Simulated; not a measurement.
# Ta_Li in LiTaF6 (R-3), charge +2, part 2 of 2

One charge state (+2) of a antisite in LiTaF6 (R-3), run in a cell of 64 host atoms with 1 Li taken out and 1 Ta put in.

Plane-wave PAW DFT, PBEsol; relaxation and single points of a defect supercell at fixed charge in a uniform background.

So far: Set-up; Relaxing the atoms, PBEsol.

## (3) Levels and charges at this geometry

Level of this step: plane-wave PAW DFT, PBEsol; single point of a charged defect supercell on the structure relaxed with PBEsol.

Defect states can disperse in a cell of this size, so the energy is taken again at a 2×2×2 shifted mesh, on the relaxed structure. This run also reports how far each state near the gap is spread.

The sampling is now a 2×2×2 shifted mesh.

The input, qp2.point/input.yaml:

```yaml
crystal:
  checkpoint: "../qp2.relax_smeared.run"
  host: checkpoint
total_charge: 2
basis:
  ecutwfc: 420
  xc_grid: 2
hamiltonian:
  xc: pbesol
kpoints:
  mp_grid: { grid: [2, 2, 2], shift: [0.5, 0.5, 0.5] }
scf:
  occupations: { method: fermi_dirac, width: 0.01 }
  max_iter: 60
output:
  forces: true
  eigenvalues: true
  charged_corrections:
    epsilon: 2.05
    static_epsilon: 6.02
    defect_position: [0.25, 0.75, 0.75]
  eigenstates: { localisation: true }
  populations: true
checkpoint:
  read: "../qp2.relax_smeared.run"
  write: "../qp2.point.run"
  compress: false
  write_wavefunctions: false
  write_every: 100000
```

Started as:

```bash
> dft run input.yaml --threads 4 --pin off --max-ram 7536MiB --backend cpu --events-out ev --progress --plain --runs-dir out
```

Numbers of over 12 decimals in the logs are rounded to 6 here.

The log of the run:

```text
[...]
crystal.checkpoint: the structure is that of <dir>, a `relax` run, at its step 11: its result, under pbesol at a charge of 2 e; 64 atoms read, 0 with a starting moment; crystal.structure_sha256 for this input is
[...]
Crystal: 64 atoms, lattice volume = 974.976 Å³
Basis set: ecut = 420 eV, 19063 PW (Γ), exchange–correlation on 150×150×150 points (8 copies of the dense FFT grid, shifted against one another)
Bands: 300, of which v1, the nominal top of the filled ones, is band 236 counted from 1 (235 counted from 0)
Symmetry: 1 space group operations
[...]
k-points: 4 of 8 (time reversal used)
[...]
Stability of the state it starts from, as read at its close in the unpolarized treatment: not read negative (Ritz values of 1 − χ₀K, real part plus size of imaginary part, from 1.1 to 1.4, by its mixing steps under no symmetry)
[...]
SCF iter  28: F=-128177.546428 eV  HF=-128177.546428 eV  |F-HF|=6.83e-8  |Δ(HF+E_count)|=   4.07e-9  Δρ=2.70e-6  dr2=8.89e-8  ethr=2.12e-11  ⟨swp⟩=3.0  Hψ=3082  notcnv=0
SCF 1 converged in 28 iterations: F = -128177.546428 eV  dr2 = 8.89e-8
[...]
SCF converged after 28 iterations
Free energy (F): -128177.546428 eV
[...]
Internal energy: -128177.516242 eV  (E = F + TS)
E sigma→0 (E₀):  -128177.531335 eV
Entropy (-TS):   -0.030185 eV (-0.472 meV/atom)
Fermi energy:    4.845034 eV
[...]
--- Forces (eV/Å), atoms counted from 1 ---
  atom   1  Li     0.00079141    -0.00021804    -0.00132675
  atom   2  Ta     0.01160621     0.00533514    -0.00230312
  [... 7 atoms left out ...]
  atom  10  Ta     0.01293759    -0.00954444     0.00048652
  [... 14 atoms left out ...]
  atom  25  Ta     0.00051042     0.00174467     0.00548804
  [... 1 atom left out ...]
  atom  27  F      0.01187322    -0.01193615     0.00737492
  atom  28  F     -0.01352947    -0.00667674     0.00923897
  atom  29  F      0.00186049     0.02041238     0.00934675
  atom  30  F     -0.01176903     0.01087361    -0.00842291
  atom  31  F      0.01472220     0.00386891    -0.01155922
  atom  32  F     -0.00194649    -0.01528796    -0.01483645
  [... 9 atoms left out ...]
  atom  42  Ta    -0.00106028    -0.02366489    -0.00416713
  [... 22 atoms left out ...]
  max |Σ_I F_I| component: 4.18e-6 eV/Å
--- Charged-cell corrections in eV (Makov–Payne, q = +2.000 e, ε = 2.050 of the electrons, 6.020 with the ions) ---
[...]
E_corr1          = +4.092006  (monopole, q²α_M/2εL)
  F Makov-Payne    = n/a  (the rows are of the electrons' constant alone; dft place-levels tells what screens the charge)
[...]
--- Band table (eV) ---
[...]
[... further k-points left out ...]
--- Löwdin populations: 64 sites ---
  site symbol       q [e]
     0     Li      2.2365
     1     Ta     10.9257
  [... 7 atoms left out ...]
     9     Ta     10.9263
  [... 14 atoms left out ...]
    24     Ta     11.3362
  [... 1 atom left out ...]
    26      F      7.3889
    27      F      7.3891
    28      F      7.3888
    29      F      7.3888
    30      F      7.3892
    31      F      7.3887
  [... 9 atoms left out ...]
    41     Ta     10.9263
  [... 22 atoms left out ...]
  spilling = 0.003719 (of n_electrons = 472.000000)
```

Run time: 2.6 min. Hardware: 4 threads of Arm Neoverse V2, shared host; peak memory 5.1 GiB; 10 min of CPU time.

Under PBEsol at a 2×2×2 shifted mesh the largest force component on this structure is 0.02 eV/Å.

States next to the filling edge at the first k-point, on the run's own zero (eigenstates.tsv). The participation number counts the atoms that a state is spread over, of 64; bands count from 0.

| spin | band | energy (eV) | occupation | participation | largest share on | share |
| --- | --- | --- | --- | --- | --- | --- |
| both | 232 | -0.238 | 2.00 | 11.4 | F21 | 0.11 |
| both | 233 | -0.237 | 2.00 | 14.0 | F60 | 0.11 |
| both | 234 | -0.236 | 2.00 | 14.2 | F7 | 0.10 |
| both | 235 | 4.839 | 1.29 | 4.4 | Ta25 | 0.46 |
| both | 236 | 4.844 | 1.05 | 4.2 | Ta25 | 0.47 |
| both | 237 | 4.844 | 1.03 | 4.2 | Ta25 | 0.47 |
| both | 238 | 5.590 | 0.00 | 14.5 | Ta2 | 0.11 |
| both | 239 | 5.614 | 0.00 | 14.1 | Ta2 | 0.13 |
| both | 240 | 5.614 | 0.00 | 14.3 | Ta18 | 0.12 |
| both | 241 | 5.651 | 0.00 | 11.1 | Ta2 | 0.18 |
| both | 242 | 5.653 | 0.00 | 11.1 | Ta18 | 0.17 |

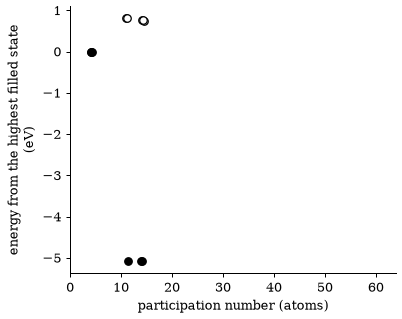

States next to the filling edge at the first k-point: energy against spread. Filled marks are occupied, open marks empty.

Valence electrons by atom (Löwdin), nearest atoms first, with the excess over far atoms of the same element, which can also hold differences between inequivalent host sites (the log counts sites from 0):

```
atom  distance from the centre (Å)  electrons  excess
Ta25                          0.00     11.336   0.437
 F30                          2.00      7.389  -0.032
 F28                          2.00      7.389  -0.032
 F29                          2.01      7.389  -0.032
 F32                          2.01      7.389  -0.032
 F31                          2.01      7.389  -0.032
 F27                          2.01      7.389  -0.032
 Ta2                          4.05     10.926   0.027
```

## (4) Outcome

- charge: +2
- total moment: none, the run has no spin polarisation
- energy over the lowest state of this charge, uncorrected: 0.45 eV
- energy gained in the first finished relaxation of this state as set up: 2.86 eV, from the randomly displaced start
- largest displacement from the ideal sites: 0.28 Å
- neighbours of Ta25: F 2.01, F 2.01, F 2.01, F 2.01, F 2.01, F 2.01 Å
- move of Ta25 off its site: 0.00 Å
- states at the filling edge: filled in part

In words: At charge +2 the cell relaxes by 2.86 eV from its start (a figure that depends in part on that start) in its first finished relaxation; after the last one (PBEsol) atoms stand up to 0.28 Å from the ideal sites. Another run of this charge, with another spin or start, lies 0.45 eV lower under PBEsol at a 2×2×2 shifted mesh, so this is not the ground state. The energy fell by 2.858 eV from the randomly displaced start; against the sites as typed, F36 ends farthest off, by 0.28 Å, once the mean shift is taken out. Under PBEsol at a 2×2×2 shifted mesh, some levels at the filling edge are filled in part, under a smearing of 0.01 eV. Fixed occupations did not converge here, and a width of 0.01 eV did. Keep in mind: PBEsol makes the gap too small and tends to spread out bound carriers; spin–orbit coupling, which can matter with heavy atoms, is left out.

[Logs are printed without paths, hosts, clocks, repeated set-up lines and the standing remarks that a program may print on its own settings, such as how far it seeks lower states.]

[Hosts, paths, dates, database ids (printed as entryN), source tags and the programs' standing remarks are cut or masked in the printed files.]

[A defect's name tells the site on which it was built; relaxed atoms can leave that site.]

[For some hosts the program warned that the k-mesh of the response run may be too coarse for force constants and the static dielectric constant; such warnings are not shown here.]
